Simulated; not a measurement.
Rh₁₂O: geometry relaxation (part 1 of 2)

Rh₁₂O (slab, 13 atoms in the cell), computed with DFT PBE, scalar-relativistic, plane waves, PAW, PAW set soft_1, no spin polarisation.

The structure derives from an entry of the Crystallography Open Database. The input holds or restrains some coordinates. Forces given for the steps count only the free coordinates.

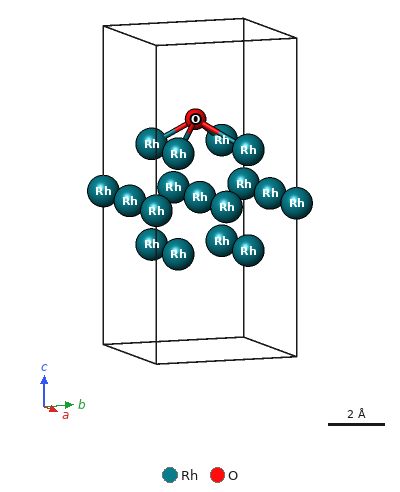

**Figure 1.** The input geometry (ball-and-stick view of the cell of the calculation, with the vacuum cut short, seen slightly off an axis). An atom can appear more than once, as a periodic image.

The input:
```yaml
crystal:
  lattice:
    - [5.4165863251, 0.0, 0.0]
    - [0.0, 5.4165863251, 0.0]
    - [0.0, 0.0, 19.173739469]
  atoms:
    - { symbol: Rh, position: [0.25, 0.25, 0.2086186686] }
    - { symbol: Rh, position: [0.25, 0.75, 0.2086186686] }
    - { symbol: Rh, position: [0.75, 0.25, 0.2086186686] }
    - { symbol: Rh, position: [0.75, 0.75, 0.2086186686] }
    - { symbol: Rh, position: [0.0, 0.0, 0.3044995961] }
    - { symbol: Rh, position: [0.0, 0.5, 0.3044995961] }
    - { symbol: Rh, position: [0.5, 0.0, 0.3044995961] }
    - { symbol: Rh, position: [0.5, 0.5, 0.3044995961] }
    - { symbol: Rh, position: [0.25, 0.25, 0.4002213278] }
    - { symbol: Rh, position: [0.25, 0.75, 0.4002213278] }
    - { symbol: Rh, position: [0.75, 0.25, 0.4002213278] }
    - { symbol: Rh, position: [0.75, 0.75, 0.4002213278] }
    - { symbol: O, position: [0.4166666667, 0.5, 0.4498949243] }
basis:
  ecutwfc: 420
kpoints:
  mp_grid: { grid: [5, 5, 1] }
hamiltonian:
  xc: pbe
  pseudopotentials: { kind: paw, paw: { folder: soft_1 } }
scf:
  occupations: { method: gaussian, width: 0.1 }
output:
  forces: true
  eigenvalues: true
relax:
  adjacent_minimum: "off"
  f_tol: 0.025
  max_steps: 16
  constraints:
    - { sites: [0, 1, 2, 3, 4, 5, 6, 7, 8, 9, 10, 11] }
    - { sites: [12], fix: xy }
efield:
  axis: 3
  dipole_correction: true
  ramp_width: 0.04
```

Hardware: 4 threads of Arm Neoverse N1, 98 GiB of memory available, shared host.

Run as:
```bash
dft run input.yaml --threads 4 --pin off --max-ram 12288MiB --backend cpu --events-out ev --progress --plain --runs-dir out
```

Output:
```
Engine: dft, aarch64-unknown-linux-gnu
Pseudopotentials: kind: paw
Pseudopotential: Rh, paw, valence charge 17, recommended cutoff 420 eV (normal), [file]
Pseudopotential: O, paw, valence charge 6, recommended cutoff 420 eV (normal), [file]
Functional definition: PBE
  parameter kappa = 0.804
  parameter beta = 0.06672455060314922
  exchange = pbe_x(kappa = kappa, mu = beta*pi^2/3)
  correlation = pbe_c(beta = beta)
Crystal: 13 atoms, lattice volume = 562.546 Å³
Basis set: ecut = 420 eV, 10949 PW (Γ), exchange–correlation on 80×80×270 points (8 copies of the dense FFT grid, shifted against one another)
Bands: 126, of which v1, the nominal top of the filled ones, is band 105 counted from 1 (104 counted from 0)
Symmetry: 2 space group operations
Space group: Pm (ITA 6), of the structure as read, at distance tolerance 8.3e-5 Å
k-points: 9 of 25 (time reversal used)
Non-local potential: Rh, projectors of the file, l = 0: 3, l = 1: 2, l = 2: 2, l = 3: 1
Non-local potential: O, projectors of the file, l = 0: 2, l = 1: 2, l = 2: 1
PAW form: soft (Blöchl's): semilocal exchange-correlation on the pseudo side does not see the compensation charge
PAW one-centre angular grid: Rh, 590 points (default); XC on 64 Gauss nodes
PAW one-centre angular grid: O, 110 points (default); XC on 64 Gauss nodes
Initial density: superposition of atomic densities (neutral atoms: chi_scale 0, normalization atom)
Initial wavefunctions: pseudopotential atomic-orbital guess
Functional: x = pbe(κ = 0.804, μ = 0.2195149727645171), c = pbe(β = 0.06672455060314922)
SCF iter   1: F=—  HF=-77399.762863 eV  |F-HF|=—  |Δ(HF+E_count)|=         —  Δρ=6.37e-2  dr2=2.64e1  ethr=3.10e-3  p=0.000 e·Å  D=8.15e-6 V/Å  ΔV_dip=-0.00 eV  dr2_dipole=4.04e-2  V_vac-E_F(+/−)=5.73/5.73 eV  ⟨swp⟩=9.1  Hψ=4945  notcnv=0  defer=6
efield: sawtooth ramp at fractional position 0.8093 (placed from the atoms, in the widest stretch of the axis that holds none; the zero of the levels goes with the place), width 0.0400; the density the first Hamiltonian is built on has a dipole p = 0.000 e·Å; the dipole correction subtracts the counter field D = 8.15e-6 V/Å, which shifts the + side's vacuum level by -0.00 eV against the − side's; the planar-averaged density in the ramp window peaks in size at 4.8e-5 e/Å³
preconditioner: auto → LDOS  [metal: Δε(μ)=0.003 eV  Ē_g=5.748 eV  σ=0.100 eV  W_gap=0.01  n_scr=102 (ndim 8)  ℏωp=16.7 eV  f_vac=0.613  D(μ)=17.01/eV (n_scr^D=114)  β→1.0]
SCF iter   2: F=—  HF=-77402.500725 eV  |F-HF|=—  |Δ(HF+E_count)|=    2.74e0  Δρ=6.71e-2  dr2=3.22e1  ethr=3.10e-3  p=0.010 e·Å  D=3.15e-3 V/Å  ΔV_dip=-0.06 eV  dr2_dipole=1.12e-1  V_vac-E_F(+/−)=4.90/4.96 eV  ⟨swp⟩=3.6  Hψ=2992  notcnv=0  defer=76
SCF iter   3: F=—  HF=-77393.535043 eV  |F-HF|=—  |Δ(HF+E_count)|=    8.97e0  Δρ=1.45e-2  dr2=1.47e0  ethr=3.10e-3  p=0.010 e·Å  D=3.25e-3 V/Å  ΔV_dip=-0.06 eV  dr2_dipole=2.00e-2  V_vac-E_F(+/−)=5.15/5.21 eV  ⟨swp⟩=3.0  Hψ=2740  notcnv=0  defer=71
SCF iter   4: F=—  HF=-77393.247353 eV  |F-HF|=—  |Δ(HF+E_count)|=   2.88e-1  Δρ=4.74e-3  dr2=1.34e-1  ethr=7.01e-4  p=-0.013 e·Å  D=-4.19e-3 V/Å  ΔV_dip=0.08 eV  dr2_dipole=3.16e-3  V_vac-E_F(+/−)=5.13/5.05 eV  ⟨swp⟩=2.1  Hψ=1986  notcnv=0  defer=71
SCF iter   5: F=—  HF=-77393.242277 eV  |F-HF|=—  |Δ(HF+E_count)|=   5.08e-3  Δρ=1.60e-3  dr2=2.54e-2  ethr=6.39e-5  p=-0.019 e·Å  D=-6.03e-3 V/Å  ΔV_dip=0.12 eV  dr2_dipole=1.87e-3  V_vac-E_F(+/−)=5.17/5.05 eV  ⟨swp⟩=2.1  Hψ=1787  notcnv=0  defer=71
SCF iter   6: F=—  HF=-77393.243265 eV  |F-HF|=—  |Δ(HF+E_count)|=   9.89e-4  Δρ=6.08e-4  dr2=3.49e-3  ethr=1.21e-5  p=-0.022 e·Å  D=-7.22e-3 V/Å  ΔV_dip=0.14 eV  dr2_dipole=5.53e-5  V_vac-E_F(+/−)=5.17/5.03 eV  ⟨swp⟩=2.0  Hψ=1539  notcnv=0  defer=71
SCF iter   7: F=—  HF=-77393.243633 eV  |F-HF|=—  |Δ(HF+E_count)|=   3.68e-4  Δρ=3.56e-4  dr2=1.84e-3  ethr=1.66e-6  p=-0.024 e·Å  D=-7.75e-3 V/Å  ΔV_dip=0.15 eV  dr2_dipole=4.49e-5  V_vac-E_F(+/−)=5.17/5.02 eV  ⟨swp⟩=3.1  Hψ=1969  notcnv=0  defer=71
SCF iter   8: F=—  HF=-77393.243401 eV  |F-HF|=—  |Δ(HF+E_count)|=   2.32e-4  Δρ=1.24e-4  dr2=2.05e-4  ethr=8.74e-7  p=-0.025 e·Å  D=-7.99e-3 V/Å  ΔV_dip=0.15 eV  dr2_dipole=1.53e-5  V_vac-E_F(+/−)=5.17/5.02 eV  ⟨swp⟩=2.2  Hψ=1562  notcnv=0  defer=71
SCF iter   9: F=—  HF=-77393.243426 eV  |F-HF|=—  |Δ(HF+E_count)|=   2.42e-5  Δρ=5.32e-5  dr2=2.52e-5  ethr=9.74e-8  p=-0.025 e·Å  D=-8.11e-3 V/Å  ΔV_dip=0.16 eV  dr2_dipole=1.33e-9  V_vac-E_F(+/−)=5.17/5.02 eV  ⟨swp⟩=1.7  Hψ=1399  notcnv=0  defer=71
SCF iter  10: F=-77393.243444 eV  HF=-77393.243444 eV  |F-HF|=6.82e-7  |Δ(HF+E_count)|=   1.88e-5  Δρ=1.97e-5  dr2=4.19e-6  ethr=7.44e-9  p=-0.025 e·Å  D=-8.12e-3 V/Å  ΔV_dip=0.16 eV  dr2_dipole=1.24e-7  V_vac-E_F(+/−)=5.17/5.02 eV  ⟨swp⟩=15.9  Hψ=4895  notcnv=0
SCF 1 converged in 10 iterations: F = -77393.243444 eV  dr2 = 4.19e-6
  greatest PAW one-centre occupation: 1.000 electrons in one spin orbital (limit 2), on the Rh atom at site 4 (counted from 0), in its partial waves of l = 0
relax step   1: F+E_penalty+E_count = -77393.24344370 eV  Δ(F+E_penalty+E_count) = +0.000e0 eV  max|allowed force component| = 2.167e0 eV/Å  Δτ_max = 0.0000 Å  (10 SCF iters, dr2 threshold 1.56e-5 eV, accepted)
Initial density: handed on by an earlier stage of this run
Initial wavefunctions: those handed on with the density
iter 1 solved again at ethr=4.50e-5 eV; its pass at ethr=3.10e-3 eV (dr2=9.44e-2 eV) is discarded
SCF iter   1: F=—  HF=-77393.420550 eV  |F-HF|=—  |Δ(HF+E_count)|=         —  Δρ=3.97e-3  dr2=1.05e-1  ethr=4.50e-5  p=-0.025 e·Å  D=-8.12e-3 V/Å  ΔV_dip=0.16 eV  dr2_dipole=2.44e-2  V_vac-E_F(+/−)=5.19/5.03 eV  ⟨swp⟩=2.0  Hψ=3664  notcnv=0  defer=70
efield: sawtooth ramp at fractional position 0.8093 (handed on by an earlier solve), width 0.0400; the density the first Hamiltonian is built on has a dipole p = -0.025 e·Å; the dipole correction subtracts the counter field D = -8.12e-3 V/Å, which shifts the + side's vacuum level by +0.16 eV against the − side's; the planar-averaged density in the ramp window peaks in size at 4.9e-5 e/Å³
preconditioner: auto → LDOS  [metal: Δε(μ)=0.033 eV  Ē_g=5.399 eV  σ=0.100 eV  W_gap=0.19  n_scr=102 (ndim 8)  ℏωp=16.7 eV  f_vac=0.618  D(μ)=18.52/eV (n_scr^D=130)  β→1.0]
SCF iter   2: F=—  HF=-77393.407493 eV  |F-HF|=—  |Δ(HF+E_count)|=   1.31e-2  Δρ=1.89e-3  dr2=1.19e-2  ethr=4.50e-5  p=-0.053 e·Å  D=-1.71e-2 V/Å  ΔV_dip=0.33 eV  dr2_dipole=1.09e-4  V_vac-E_F(+/−)=5.33/5.01 eV  ⟨swp⟩=2.6  Hψ=1698  notcnv=0  defer=70
SCF iter   3: F=—  HF=-77393.405629 eV  |F-HF|=—  |Δ(HF+E_count)|=   1.86e-3  Δρ=5.20e-4  dr2=2.40e-3  ethr=5.68e-6  p=-0.050 e·Å  D=-1.60e-2 V/Å  ΔV_dip=0.31 eV  dr2_dipole=3.28e-4  V_vac-E_F(+/−)=5.32/5.01 eV  ⟨swp⟩=2.9  Hψ=1673  notcnv=0  defer=70
SCF iter   4: F=—  HF=-77393.405346 eV  |F-HF|=—  |Δ(HF+E_count)|=   2.83e-4  Δρ=1.72e-4  dr2=2.73e-4  ethr=1.14e-6  p=-0.052 e·Å  D=-1.67e-2 V/Å  ΔV_dip=0.32 eV  dr2_dipole=2.50e-6  V_vac-E_F(+/−)=5.33/5.01 eV  ⟨swp⟩=3.1  Hψ=2061  notcnv=0  defer=71
SCF iter   5: F=-77393.405356 eV  HF=-77393.405343 eV  |F-HF|=1.33e-5  |Δ(HF+E_count)|=   2.90e-6  Δρ=5.90e-5  dr2=2.48e-5  ethr=4.76e-8  p=-0.053 e·Å  D=-1.70e-2 V/Å  ΔV_dip=0.33 eV  dr2_dipole=4.12e-8  V_vac-E_F(+/−)=5.33/5.01 eV  ⟨swp⟩=13.3  Hψ=5507  notcnv=0
SCF 2 converged in 5 iterations: F = -77393.405356 eV  dr2 = 2.48e-5
  greatest PAW one-centre occupation: 1.000 electrons in one spin orbital (limit 2), on the Rh atom at site 6 (counted from 0), in its partial waves of l = 0
relax step   2: F+E_penalty+E_count = -77393.40535641 eV  Δ(F+E_penalty+E_count) = -1.619e-1 eV  max|allowed force component| = 8.786e-1 eV/Å  Δτ_max = 0.1069 Å  (5 SCF iters, dr2 threshold 1.00e-4 eV, accepted)
SCF iter   1: F=—  HF=-77393.447402 eV  |F-HF|=—  |Δ(HF+E_count)|=         —  Δρ=2.78e-3  dr2=4.32e-2  ethr=2.52e-4  p=-0.053 e·Å  D=-1.70e-2 V/Å  ΔV_dip=0.33 eV  dr2_dipole=9.81e-3  V_vac-E_F(+/−)=5.34/5.01 eV  ⟨swp⟩=2.9  Hψ=2071  notcnv=0  defer=71
efield: sawtooth ramp at fractional position 0.8093 (handed on by an earlier solve), width 0.0400; the density the first Hamiltonian is built on has a dipole p = -0.053 e·Å; the dipole correction subtracts the counter field D = -1.70e-2 V/Å, which shifts the + side's vacuum level by +0.33 eV against the − side's; the planar-averaged density in the ramp window peaks in size at 4.9e-5 e/Å³
preconditioner: auto → LDOS  [metal: Δε(μ)=0.023 eV  Ē_g=5.369 eV  σ=0.100 eV  W_gap=0.13  n_scr=102 (ndim 8)  ℏωp=16.7 eV  f_vac=0.617  D(μ)=18.17/eV (n_scr^D=130)  β→1.0]
SCF iter   2: F=—  HF=-77393.440505 eV  |F-HF|=—  |Δ(HF+E_count)|=   6.90e-3  Δρ=1.33e-3  dr2=6.28e-3  ethr=2.06e-5  p=-0.075 e·Å  D=-2.40e-2 V/Å  ΔV_dip=0.46 eV  dr2_dipole=6.05e-7  V_vac-E_F(+/−)=5.45/4.99 eV  ⟨swp⟩=3.0  Hψ=1884  notcnv=0  defer=70
SCF iter   3: F=—  HF=-77393.439619 eV  |F-HF|=—  |Δ(HF+E_count)|=   8.86e-4  Δρ=3.39e-4  dr2=1.11e-3  ethr=2.99e-6  p=-0.072 e·Å  D=-2.32e-2 V/Å  ΔV_dip=0.45 eV  dr2_dipole=1.55e-4  V_vac-E_F(+/−)=5.44/5.00 eV  ⟨swp⟩=2.6  Hψ=1582  notcnv=0  defer=70
SCF iter   4: F=—  HF=-77393.439529 eV  |F-HF|=—  |Δ(HF+E_count)|=   8.96e-5  Δρ=1.34e-4  dr2=1.89e-4  ethr=5.29e-7  p=-0.074 e·Å  D=-2.39e-2 V/Å  ΔV_dip=0.46 eV  dr2_dipole=3.19e-7  V_vac-E_F(+/−)=5.45/4.99 eV  ⟨swp⟩=3.3  Hψ=2059  notcnv=0  defer=70
SCF iter   5: F=-77393.439538 eV  HF=-77393.439527 eV  |F-HF|=1.08e-5  |Δ(HF+E_count)|=   2.10e-6  Δρ=4.83e-5  dr2=1.50e-5  ethr=2.30e-8  p=-0.075 e·Å  D=-2.41e-2 V/Å  ΔV_dip=0.46 eV  dr2_dipole=8.85e-9  V_vac-E_F(+/−)=5.45/4.99 eV  ⟨swp⟩=13.1  Hψ=5495  notcnv=0
SCF 3 converged in 5 iterations: F = -77393.439538 eV  dr2 = 1.50e-5
relax step   3: F+E_penalty+E_count = -77393.43953785 eV  Δ(F+E_penalty+E_count) = -3.418e-2 eV  max|allowed force component| = 3.671e-2 eV/Å  Δτ_max = 0.0759 Å  (5 SCF iters, dr2 threshold 4.82e-5 eV, accepted)
iter 1 solved again at ethr=7.14e-9 eV; its pass at ethr=3.10e-3 eV (dr2=1.50e-5 eV) is discarded
SCF iter   1: F=—  HF=-77393.439457 eV  |F-HF|=—  |Δ(HF+E_count)|=         —  Δρ=4.83e-5  dr2=1.50e-5  ethr=7.14e-9  p=-0.075 e·Å  D=-2.41e-2 V/Å  ΔV_dip=0.46 eV  dr2_dipole=1.01e-8  V_vac-E_F(+/−)=5.45/4.99 eV  ⟨swp⟩=1.0  Hψ=2682  notcnv=0
efield: sawtooth ramp at fractional position 0.8093 (handed on by an earlier solve), width 0.0400; the density the first Hamiltonian is built on has a dipole p = -0.075 e·Å; the dipole correction subtracts the counter field D = -2.41e-2 V/Å, which shifts the + side's vacuum level by +0.46 eV against the − side's; the planar-averaged density in the ramp window peaks in size at 4.8e-5 e/Å³
preconditioner: auto → LDOS  [metal: Δε(μ)=0.026 eV  Ē_g=5.369 eV  σ=0.100 eV  W_gap=0.14  n_scr=102 (ndim 8)  ℏωp=16.7 eV  f_vac=0.618  D(μ)=18.35/eV (n_scr^D=130)  β→1.0]
SCF iter   2: F=—  HF=-77393.439548 eV  |F-HF|=—  |Δ(HF+E_count)|=   9.04e-5  Δρ=4.21e-5  dr2=1.00e-5  ethr=7.14e-9  p=-0.075 e·Å  D=-2.41e-2 V/Å  ΔV_dip=0.46 eV  dr2_dipole=1.28e-7  V_vac-E_F(+/−)=5.46/4.99 eV  ⟨swp⟩=2.0  Hψ=1953  notcnv=0
SCF iter   3: F=—  HF=-77393.439545 eV  |F-HF|=—  |Δ(HF+E_count)|=   2.70e-6  Δρ=1.15e-5  dr2=1.25e-6  ethr=4.78e-9  p=-0.075 e·Å  D=-2.41e-2 V/Å  ΔV_dip=0.46 eV  dr2_dipole=1.26e-8  V_vac-E_F(+/−)=5.46/4.99 eV  ⟨swp⟩=2.0  Hψ=1740  notcnv=0
SCF iter   4: F=—  HF=-77393.439547 eV  |F-HF|=—  |Δ(HF+E_count)|=   2.00e-6  Δρ=5.54e-6  dr2=3.50e-7  ethr=5.94e-10  p=-0.075 e·Å  D=-2.42e-2 V/Å  ΔV_dip=0.46 eV  dr2_dipole=2.28e-9  V_vac-E_F(+/−)=5.46/4.99 eV  ⟨swp⟩=3.0  Hψ=2073  notcnv=0
iter 5 did not close the SCF: its close was put off until two iterations running show no level that it waits for move by more than its bar (scf_convergence_deferred on its scf_iter line)
SCF iter   5: F=-77393.439547 eV  HF=-77393.439547 eV  |F-HF|=4.94e-8  |Δ(HF+E_count)|=   2.80e-7  Δρ=1.24e-6  dr2=1.33e-8  ethr=4.76e-11  p=-0.075 e·Å  D=-2.42e-2 V/Å  ΔV_dip=0.46 eV  dr2_dipole=3.65e-10  V_vac-E_F(+/−)=5.46/4.99 eV  ⟨swp⟩=11.3  Hψ=4588  notcnv=0
iter 6 did not close the SCF: its close was put off until two iterations running show no level that it waits for move by more than its bar (scf_convergence_deferred on its scf_iter line)
SCF iter   6: F=-77393.439547 eV  HF=-77393.439547 eV  |F-HF|=2.39e-8  |Δ(HF+E_count)|=   3.44e-8  Δρ=4.97e-7  dr2=2.40e-9  ethr=6.32e-12  p=-0.075 e·Å  D=-2.42e-2 V/Å  ΔV_dip=0.46 eV  dr2_dipole=1.83e-12  V_vac-E_F(+/−)=5.46/4.99 eV  ⟨swp⟩=3.9  Hψ=3068  notcnv=0
SCF iter   7: F=-77393.439547 eV  HF=-77393.439547 eV  |F-HF|=4.45e-9  |Δ(HF+E_count)|=   2.13e-8  Δρ=2.54e-7  dr2=5.60e-10  ethr=1.14e-12  p=-0.075 e·Å  D=-2.42e-2 V/Å  ΔV_dip=0.46 eV  dr2_dipole=7.37e-13  V_vac-E_F(+/−)=5.46/4.99 eV  ⟨swp⟩=3.0  Hψ=3026  notcnv=0
SCF 4 converged in 7 iterations: F = -77393.439547 eV  dr2 = 5.60e-10
relax step   4: F+E_penalty+E_count = -77393.43954718 eV  Δ(F+E_penalty+E_count) = -9.323e-6 eV  max|allowed force component| = 3.601e-2 eV/Å  Δτ_max = 0.0000 Å  (7 SCF iters, accepted)
SCF iter   1: F=—  HF=-77393.439805 eV  |F-HF|=—  |Δ(HF+E_count)|=         —  Δρ=1.26e-4  dr2=8.27e-5  ethr=4.11e-7  p=-0.075 e·Å  D=-2.42e-2 V/Å  ΔV_dip=0.46 eV  dr2_dipole=1.84e-5  V_vac-E_F(+/−)=5.46/4.99 eV  ⟨swp⟩=2.7  Hψ=1890  notcnv=0
efield: sawtooth ramp at fractional position 0.8093 (handed on by an earlier solve), width 0.0400; the density the first Hamiltonian is built on has a dipole p = -0.075 e·Å; the dipole correction subtracts the counter field D = -2.42e-2 V/Å, which shifts the + side's vacuum level by +0.46 eV against the − side's; the planar-averaged density in the ramp window peaks in size at 4.9e-5 e/Å³
preconditioner: auto → LDOS  [metal: Δε(μ)=0.027 eV  Ē_g=5.368 eV  σ=0.100 eV  W_gap=0.15  n_scr=102 (ndim 8)  ℏωp=16.7 eV  f_vac=0.617  D(μ)=18.32/eV (n_scr^D=130)  β→1.0]
SCF iter   2: F=—  HF=-77393.439606 eV  |F-HF|=—  |Δ(HF+E_count)|=   1.99e-4  Δρ=5.79e-5  dr2=1.14e-5  ethr=3.94e-8  p=-0.076 e·Å  D=-2.45e-2 V/Å  ΔV_dip=0.47 eV  dr2_dipole=2.62e-8  V_vac-E_F(+/−)=5.46/4.99 eV  ⟨swp⟩=3.0  Hψ=1826  notcnv=0
SCF iter   3: F=—  HF=-77393.439608 eV  |F-HF|=—  |Δ(HF+E_count)|=   1.52e-6  Δρ=1.47e-5  dr2=1.83e-6  ethr=5.45e-9  p=-0.076 e·Å  D=-2.45e-2 V/Å  ΔV_dip=0.47 eV  dr2_dipole=2.38e-7  V_vac-E_F(+/−)=5.46/4.99 eV  ⟨swp⟩=2.9  Hψ=1592  notcnv=0
SCF iter   4: F=—  HF=-77393.439608 eV  |F-HF|=—  |Δ(HF+E_count)|=   3.38e-7  Δρ=4.71e-6  dr2=2.37e-7  ethr=8.70e-10  p=-0.076 e·Å  D=-2.45e-2 V/Å  ΔV_dip=0.47 eV  dr2_dipole=8.10e-10  V_vac-E_F(+/−)=5.46/4.99 eV  ⟨swp⟩=3.2  Hψ=2092  notcnv=0
SCF iter   5: F=-77393.439609 eV  HF=-77393.439608 eV  |F-HF|=1.94e-7  |Δ(HF+E_count)|=   3.04e-7  Δρ=1.82e-6  dr2=2.31e-8  ethr=4.76e-11  p=-0.076 e·Å  D=-2.45e-2 V/Å  ΔV_dip=0.47 eV  dr2_dipole=7.10e-11  V_vac-E_F(+/−)=5.46/4.99 eV  ⟨swp⟩=10.9  Hψ=4699  notcnv=0
SCF 5 converged in 5 iterations: F = -77393.439609 eV  dr2 = 2.31e-8
relax step   5: F+E_penalty+E_count = -77393.43960867 eV  Δ(F+E_penalty+E_count) = -6.150e-5 eV  max|allowed force component| = 3.430e-4 eV/Å  Δτ_max = 0.0034 Å  (5 SCF iters, accepted)
```

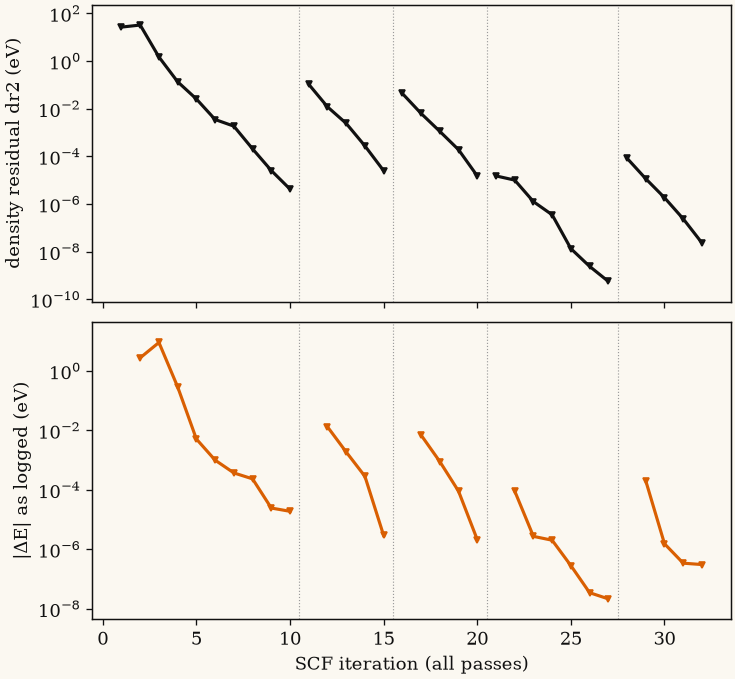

**Figure 2.** Convergence of the self-consistent field: density residual dr2 and size of the energy change against the SCF iteration. The dotted lines part the SCF passes of the relaxation: geometry steps, rejected trials and re-solves on a re-selected basis. The 5 passes take 5 to 10 iterations each, 32 in all.

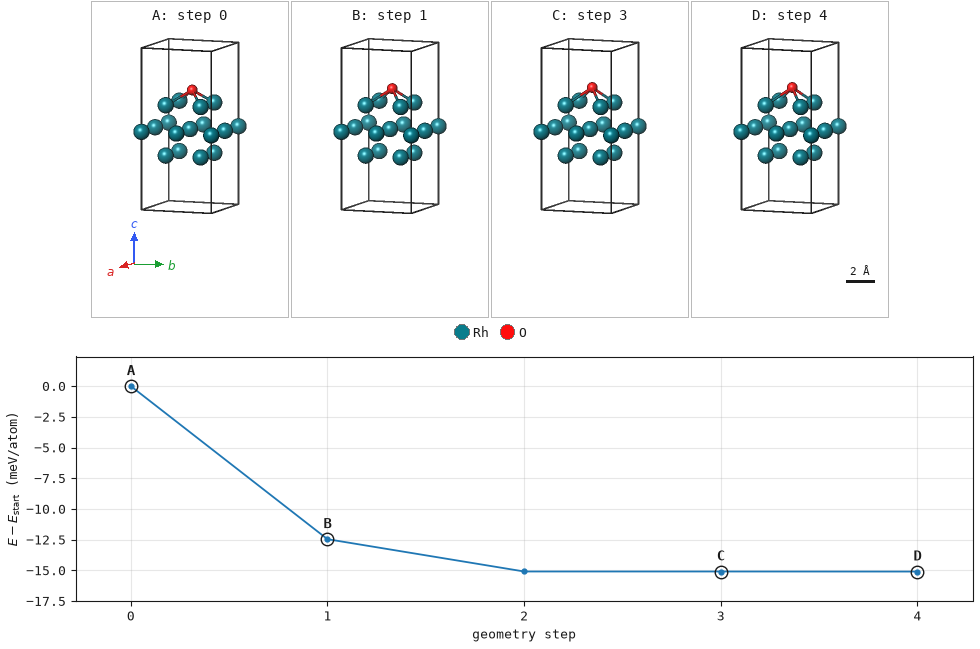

**Figure 3.** Frames of the restrained relaxation (ball-and-stick view of the cell of the calculation, with the vacuum cut short, seen slightly off an axis) above the curves, on which the letters mark them (the first geometry is step 0 here and step 1 in the log).
